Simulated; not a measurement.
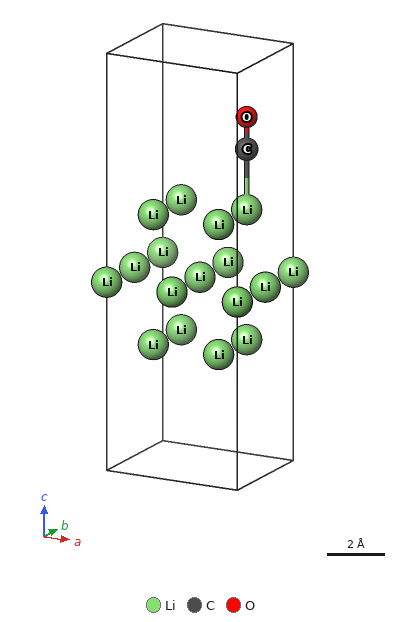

**Figure 1.** The structure as given in the input (ball-and-stick view of the cell of the calculation, with the vacuum cut short, seen slightly off an axis).

# Single-point calculation, with input and output: Li$_{12}$CO

Li$_{12}$CO (slab, 14 atoms in the cell), computed with DFT PBE, scalar-relativistic, plane waves, PAW, no spin polarisation.

The structure derives from an entry of the Crystallography Open Database. Figures and captions count atoms from 1; the log counts them from 0 in places.

**Input file**
```yaml
crystal:
  lattice:
    - [5.9451735594, 0.0, 0.0]
    - [-1.9817245198, 5.6051633856, 0.0]
    - [0.0, 0.0, 22.683126425]
  atoms:
    - { symbol: Li, position: [0.25, 0.25, 0.1763425343] }
    - { symbol: Li, position: [0.25, 0.75, 0.1763425343] }
    - { symbol: Li, position: [0.75, 0.25, 0.1763425343] }
    - { symbol: Li, position: [0.75, 0.75, 0.1763425343] }
    - { symbol: Li, position: [0.0, 0.0, 0.2794233674] }
    - { symbol: Li, position: [0.0, 0.5, 0.2794233674] }
    - { symbol: Li, position: [0.5, 0.0, 0.2794233674] }
    - { symbol: Li, position: [0.5, 0.5, 0.2794233674] }
    - { symbol: Li, position: [0.25, 0.25, 0.3828011299] }
    - { symbol: Li, position: [0.25, 0.75, 0.3828011299] }
    - { symbol: Li, position: [0.75, 0.25, 0.3828011299] }
    - { symbol: Li, position: [0.75, 0.75, 0.3828011299] }
    - { symbol: C, position: [0.75, 0.75, 0.4789078111] }
    - { symbol: O, position: [0.75, 0.75, 0.530047146] }
basis:
  ecutwfc: 420
kpoints:
  mp_grid: { grid: [5, 5, 1] }
hamiltonian:
  xc: pbe
scf:
  occupations: { method: gaussian, width: 0.1 }
output:
  forces: true
  eigenvalues: true
  write_density: true
  write_potential: true
  elf: true
  volumetric_format: npy
efield:
  axis: 3
  dipole_correction: true
  ramp_width: 0.04
```

Launched with:
```bash
dft run input.yaml --threads 4 --pin off --max-ram 12288MiB --backend cpu --events-out ev --progress --plain --runs-dir out
```

**Output**
```
Engine: dft, x86_64-unknown-linux-gnu
Pseudopotentials: kind: paw
Pseudopotential: Li, paw, valence charge 3, recommended cutoff 420 eV (normal), Li.paw
Pseudopotential: C, paw, valence charge 4, recommended cutoff 420 eV (normal), C.paw
Pseudopotential: O, paw, valence charge 6, recommended cutoff 420 eV (normal), O.paw
Functional definition: PBE
  parameter kappa = 0.804
  parameter beta = 0.06672455060314922
  exchange = pbe_x(kappa = kappa, mu = beta*pi^2/3)
  correlation = pbe_c(beta = beta)
Crystal: 14 atoms, lattice volume = 755.885 Å³
Basis set: ecut = 420 eV, 14709 PW (Γ), exchange–correlation on 80×80×320 points (8 copies of the dense FFT grid, shifted against one another)
Bands: 37, of which v1, the nominal top of the filled ones, is band 23 counted from 1 (22 counted from 0)
Symmetry: 4 space group operations
Space group: Cmm2 (ITA 35), of the structure as read, at distance tolerance 9.1e-5 Å
k-points: 9 of 25
Non-local potential: Li, projectors of the file, l = 0: 3, l = 1: 2, l = 2: 1
Non-local potential: C, projectors of the file, l = 0: 2, l = 1: 2, l = 2: 1
Non-local potential: O, projectors of the file, l = 0: 2, l = 1: 2, l = 2: 1
PAW form: soft (Blöchl's): semilocal exchange-correlation on the pseudo side does not see the compensation charge
PAW one-centre angular grid: Li, 110 points (default); XC on 64 Gauss nodes
PAW one-centre angular grid: C, 110 points (default); XC on 64 Gauss nodes
PAW one-centre angular grid: O, 110 points (default); XC on 64 Gauss nodes
Initial density: superposition of atomic densities (neutral atoms: chi_scale 0, normalization atom), corrected by the library's trained network
Initial wavefunctions: pseudopotential atomic-orbital guess
Functional: x = pbe(κ = 0.804, μ = 0.2195149727645171), c = pbe(β = 0.06672455060314922)
SCF iter   1: F=—  HF=-3271.317588 eV  |F-HF|=—  |Δ(HF+E_count)|=         —  Δρ=2.58e-3  dr2=6.30e-1  ethr=1.77e-3  p=-0.300 e·Å  D=-7.17e-2 V/Å  ΔV_dip=1.63 eV  dr2_dipole=4.26e-1  V_vac-E_F(+/−)=4.70/3.07 eV  ⟨swp⟩=14.9  Hψ=2339  notcnv=0  defer=1
efield: sawtooth ramp at fractional position 0.8332 (placed from the atoms, in the widest stretch of the axis that holds none; the zero of the levels goes with the place), width 0.0400; the density the first Hamiltonian is built on has a dipole p = -0.300 e·Å; the dipole correction subtracts the counter field D = -7.17e-2 V/Å, which shifts the + side's vacuum level by +1.63 eV against the − side's; the planar-averaged density in the ramp window peaks in size at 5.2e-5 e/Å³
preconditioner: auto → LDOS  [metal: Δε(μ)=0.024 eV  Ē_g=5.177 eV  σ=0.100 eV  W_gap=0.13  n_scr=66 (ndim 8)  ℏωp=5.7 eV  f_vac=0.540  D(μ)=9.28/eV (n_scr^D=48)  β→1.0]
SCF iter   2: F=—  HF=-3271.261167 eV  |F-HF|=—  |Δ(HF+E_count)|=   5.64e-2  Δρ=1.30e-3  dr2=2.50e-2  ethr=1.37e-3  p=-0.122 e·Å  D=-2.93e-2 V/Å  ΔV_dip=0.66 eV  dr2_dipole=4.52e-3  V_vac-E_F(+/−)=3.92/3.26 eV  ⟨swp⟩=2.0  Hψ=440  notcnv=0  defer=39
SCF iter   3: F=—  HF=-3271.262118 eV  |F-HF|=—  |Δ(HF+E_count)|=   9.51e-4  Δρ=4.39e-4  dr2=4.33e-3  ethr=5.43e-5  p=-0.105 e·Å  D=-2.51e-2 V/Å  ΔV_dip=0.57 eV  dr2_dipole=7.32e-5  V_vac-E_F(+/−)=3.88/3.31 eV  ⟨swp⟩=2.0  Hψ=407  notcnv=0  defer=43
SCF iter   4: F=—  HF=-3271.262428 eV  |F-HF|=—  |Δ(HF+E_count)|=   3.11e-4  Δρ=2.82e-4  dr2=9.65e-4  ethr=9.41e-6  p=-0.092 e·Å  D=-2.20e-2 V/Å  ΔV_dip=0.50 eV  dr2_dipole=1.50e-5  V_vac-E_F(+/−)=3.84/3.35 eV  ⟨swp⟩=2.0  Hψ=378  notcnv=0  defer=43
SCF iter   5: F=—  HF=-3271.262417 eV  |F-HF|=—  |Δ(HF+E_count)|=   1.11e-5  Δρ=5.48e-5  dr2=4.74e-5  ethr=2.10e-6  p=-0.088 e·Å  D=-2.11e-2 V/Å  ΔV_dip=0.48 eV  dr2_dipole=9.28e-7  V_vac-E_F(+/−)=3.84/3.36 eV  ⟨swp⟩=2.0  Hψ=366  notcnv=0  defer=43
SCF iter   6: F=—  HF=-3271.262399 eV  |F-HF|=—  |Δ(HF+E_count)|=   1.82e-5  Δρ=1.87e-5  dr2=4.42e-6  ethr=1.03e-7  p=-0.087 e·Å  D=-2.09e-2 V/Å  ΔV_dip=0.47 eV  dr2_dipole=3.34e-7  V_vac-E_F(+/−)=3.84/3.36 eV  ⟨swp⟩=2.0  Hψ=430  notcnv=0  defer=37
SCF iter   7: F=—  HF=-3271.262401 eV  |F-HF|=—  |Δ(HF+E_count)|=   1.58e-6  Δρ=4.88e-6  dr2=3.91e-7  ethr=9.62e-9  p=-0.087 e·Å  D=-2.09e-2 V/Å  ΔV_dip=0.47 eV  dr2_dipole=1.34e-8  V_vac-E_F(+/−)=3.84/3.36 eV  ⟨swp⟩=2.0  Hψ=373  notcnv=0  defer=37
SCF iter   8: F=-3271.262401 eV  HF=-3271.262401 eV  |F-HF|=3.51e-8  |Δ(HF+E_count)|=   2.23e-7  Δρ=1.41e-6  dr2=3.89e-8  ethr=2.17e-10  p=-0.087 e·Å  D=-2.09e-2 V/Å  ΔV_dip=0.47 eV  dr2_dipole=3.15e-9  V_vac-E_F(+/−)=3.84/3.36 eV  ⟨swp⟩=21.3  Hψ=2436  notcnv=0
SCF 1 converged in 8 iterations: F = -3271.262401 eV  dr2 = 3.89e-8
  greatest PAW one-centre occupation: 1.000 electrons in one spin orbital (limit 2), on the Li atom at site 10 (counted from 0), in its partial waves of l = 0
WARN: The output density's exchange-correlation potential varies sharply where the density is thin. Do not read a vacuum level from v_tot or v_xc, or from such a field of the output density. On a cell that repeats whose density bears no net charge and no dipole along the vacuum's axis use v_es (v_loc + v_h of the components); under efield.dipole_correction with no amplitude use v_es + v_field, which holds any external_charges[].barrier, or the levels of the report's work_function block, which leave it out; under a non-zero efield.amplitude the vacuum is tilted and has no level; on a cell that repeats and bears such a dipole with no correction it is tilted too, and efield.dipole_correction with no amplitude gives each side of its ramp a level where efield: is served; in a cell that repeats whose density bears a net charge (total_charge, or a fill off its count) it is curved and has none; of a slab under crystal.periodic whose density bears no net charge use v_es, which has a level on each side, short of where the two are joined; of another it falls or rises all the way out and has none; of a slab beside external_charges read slab_vacuum_level instead, which it has where they leave it neutral. The grid or the basis barely resolves most such structure, and the values can differ between equally converged runs; as a rule a tighter scf.convergence.dr2_threshold does not remove it. Where the density itself ripples (under the LDA too) a higher basis.ecutwfc lessens it. The files hold the spikes' plane waves up to the density's cutoff. Files: v_tot_of_output_density and the like, and their columns of v_z.tsv (output.write_potential); v_xc_of_output_density and the like, and their columns of v_comp_z.tsv (output.write_potential_components). Measured: with its Gaussian average of σ = 0.25 Å subtracted twice, the exchange-correlation potential is over 0.1 eV at 44 of the grid points where the equally averaged density (valence and model cores) is under 1e-3 e/Å³, and 0.119 eV at the most among them, at an averaged density of 8.7e-4 e/Å³. The input density's (outcome.potential() and, of a run that writes arrays, v_tot and v_xc) is over 0.1 eV, so measured, at 60 points of its own thin density, 0.124 eV at the most. See output.write_potential in the manual, Limitations
SCF converged after 8 iterations
Free energy (F): -3271.262401 eV
Harris-Foulkes:  -3271.262401 eV  (|F-HF|=3.51e-8)
Internal energy: -3271.215884 eV  (E = F + TS)
E sigma→0 (E₀):  -3271.239142 eV
Entropy (-TS):   -0.046517 eV (-3.323 meV/atom)
Fermi energy:    -1.728816 eV
Dipole field:    D = -0.020828 V/Å  (p = -0.087005 e·Å, saw-weighted, corrected)
Work function:   Φ+ = 3.8372 eV   Φ− = 3.3647 eV
Levels:          The Fermi level and band energies are counted from a zero that moves with the ramp; work functions are not
--- Per-component energies (eV) ---
  E_band       = -1329.082127
  E_kinetic    = 507.404653
  E_local      = -9910.781357  (includes V_loc(G=0)·N_el)
  E_nonlocal   = -321.842040
  E_hartree    = 4445.375679
  E_xc         = -236.776256
  E_vxc        = -301.087322  (∫ρ·V_xc dr)
  E_paw        = -508.646075  (= ΣΔE_a)
  E_vpaw       = -193.016996  (= ΣTr[D̂ρ^β])
  E_aug_tail   = 0.002593  (compensation charges beyond the density's cutoff)
  E_efield     = 0.000906  (sawtooth field / dipole correction)
  E_vefield    = -0.512326  (∫n·V_field dr)
  E_ewald      = 2754.046014
  E_smearing   = -0.046517  (= −TS)
  E_closure    = -0.000000  (closes the sum)
  Σ components = -3271.262401   (vs F -3271.262401, Δ=0.00e0)
--- Forces (eV/Å), atoms counted from 1 ---
  atom   1  Li    -0.00000000     0.00000000     0.02101841
  atom   2  Li     0.00000000     0.00000000    -0.01530544
  atom   3  Li    -0.00000000     0.00000000    -0.01530544
  atom   4  Li     0.00000000     0.00000000     0.00044657
  atom   5  Li    -0.01728994    -0.02445167    -0.01383118
  atom   6  Li    -0.00837050     0.00591884     0.04450601
  atom   7  Li     0.00837050    -0.00591884     0.04450601
  atom   8  Li     0.01728994     0.02445167    -0.01383118
  atom   9  Li    -0.00000000     0.00000000    -0.01441065
  atom  10  Li     0.00000000     0.00000000     0.04324989
  atom  11  Li     0.00000000     0.00000000     0.04324989
  atom  12  Li     0.00000000     0.00000000     0.42367280
  atom  13  C      0.00000000     0.00000000     0.42565556
  atom  14  O      0.00000000     0.00000000    -0.97365351
  max |Σ_I F_I| component: 3.23e-5 eV/Å
--- Band table (eV; the first three rows and the last of 9) ---
  k-point 0: bands = ["-48.7068", "-48.6701", "-48.6694", "-48.6632", "-48.6598", "-48.6349", "-48.6047", "-48.2188", "-48.2163", "-48.1557", "-48.1552", "-48.0802", "-26.5935", "-11.9378", "-9.3556", "-9.3484", "-7.8879", "-5.0094", "-3.8471", "-2.0677", "-1.7651", "-1.7368", "-1.7072", "-1.7034", "-1.4760", "-1.4694", "-1.2848", "-0.9235", "-0.5109", "-0.0289", "0.4095", "1.2184", "1.4668", "1.5925", "1.6168", "1.6903", "2.0571"]
  k-point 1: bands = ["-48.7067", "-48.6701", "-48.6696", "-48.6628", "-48.6600", "-48.6351", "-48.6048", "-48.2184", "-48.2164", "-48.1558", "-48.1553", "-48.0802", "-26.5935", "-11.9374", "-9.3581", "-9.3504", "-7.8794", "-4.8718", "-3.7202", "-2.8195", "-2.0747", "-1.9536", "-1.8313", "-1.5217", "-1.4134", "-1.1625", "-1.0717", "-0.6313", "-0.5174", "0.0534", "0.2454", "1.3885", "1.5264", "1.6796", "1.7251", "1.7852", "2.0121"]
  k-point 2: bands = ["-48.7064", "-48.6702", "-48.6697", "-48.6617", "-48.6606", "-48.6355", "-48.6050", "-48.2177", "-48.2169", "-48.1558", "-48.1556", "-48.0802", "-26.5935", "-11.9367", "-9.3631", "-9.3516", "-7.8655", "-4.4597", "-3.7736", "-3.3386", "-2.7014", "-1.9518", "-1.7661", "-1.6654", "-1.2667", "-1.1030", "-0.8235", "-0.5009", "-0.3327", "0.1283", "0.1841", "0.8390", "1.0376", "1.8620", "2.0649", "2.0976", "2.3456"]
  k-point 8: bands = ["-48.7060", "-48.6709", "-48.6694", "-48.6616", "-48.6598", "-48.6361", "-48.6052", "-48.2178", "-48.2163", "-48.1567", "-48.1552", "-48.0803", "-26.5935", "-11.9360", "-9.3609", "-9.3608", "-7.8537", "-4.2702", "-3.3579", "-3.1396", "-2.6456", "-2.6026", "-2.2568", "-1.7881", "-1.6591", "-1.3651", "-0.8076", "-0.7086", "-0.2430", "0.2455", "0.4174", "0.5409", "1.3494", "1.7395", "1.7941", "2.1071", "2.2959"]
```

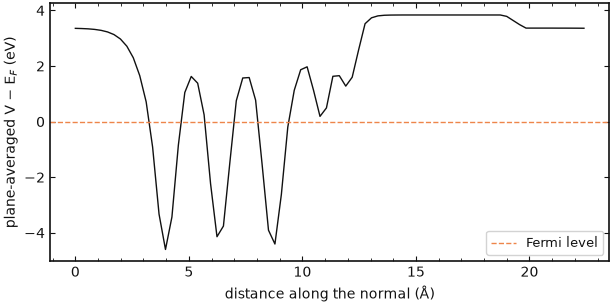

**Figure 2.** Plane average of the electrostatic potential energy of an electron across the cell, from the Fermi level. The vacuum level lies 3.84 eV above the Fermi level on the upper side and 3.36 eV on the lower.

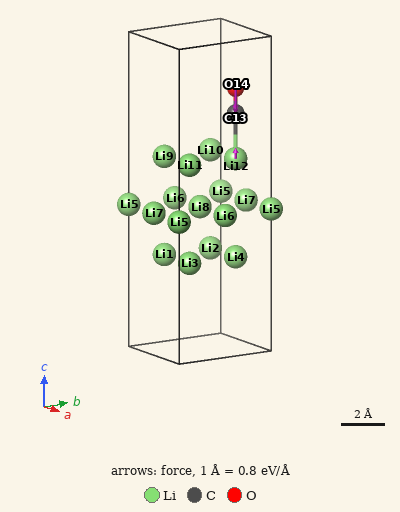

**Figure 3.** Forces on the atoms as pink arrows (ball-and-stick view of the cell of the calculation, with the vacuum cut short, seen slightly off an axis; atoms are numbered from 1 in the order of the input); the smallest are left out. The largest act on O14 (0.97 eV/Å); C13 (0.43 eV/Å); Li12 (0.42 eV/Å). The geometry is not a stationary point of this energy.

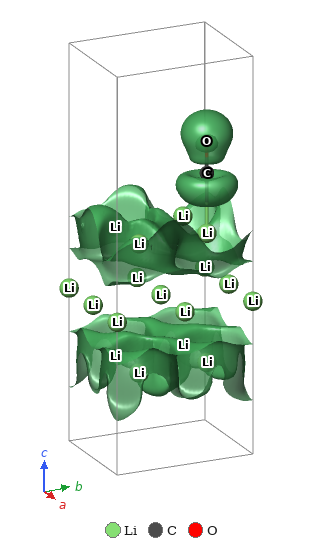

**Figure 4.** Isosurface of the ELF at 0.7 (green), seen slightly off an axis. Core shells and regions of very low density are left out. Sticks mark near contacts. Counts are for one cell; the picture repeats the cell along the surface.  Values along the shortest contacts: C–O (1.16 Å): the ELF peaks at about 0.85 between the atoms (inside overlapping PAW spheres, so only a guide) (a double or triple bond). Li–C (2.18 Å): the ELF is about 0.80 at the midpoint. Core electrons are frozen (PAW), so the fields are smoothed inside the atomic spheres.

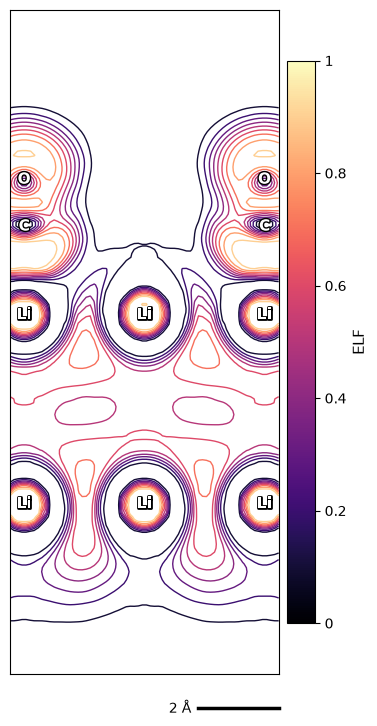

**Figure 5.** Electron localisation function on the (010) plane of the calculation cell, a cut from vacuum to vacuum. Atoms in the plane: Li, C and O. C–O (1.16 Å): the ELF peaks at about 0.85 between the atoms (inside overlapping PAW spheres, so only a guide) (a multiple bond by its length, whose ELF region spreads away from the axis). Li–C (2.18 Å): the ELF is about 0.80 at the midpoint. The strong features right at Li lie inside the PAW spheres (semicore, d or f shells) and say nothing about bonding.

**Key numbers**

```json
{"quantity": "outcome", "value": "converged"}
{"quantity": "electrons treated", "value": "46"}
{"quantity": "free energy", "value": "−3271.2624 eV"}
{"quantity": "work function, top face", "value": "3.84 eV"}
{"quantity": "work function, bottom face", "value": "3.36 eV"}
{"quantity": "Fermi energy", "value": "−1.729 eV"}
{"quantity": "gap on the k-point mesh", "value": "none (metallic)"}
{"quantity": "work function (upper face)", "value": "3.84 eV"}
{"quantity": "largest force (length of the vector)", "value": "0.974 eV/Å"}
{"quantity": "hardware", "value": "4 threads of Intel Xeon @ 2.90GHz (Ice Lake), 64 GiB of memory available, shared host"}
{"quantity": "wall time", "value": "7 s (CPU time 24 s)"}
{"quantity": "peak memory", "value": "1.1 GiB"}
```

The program warns: the exchange-correlation potential is rough where the density is thin.
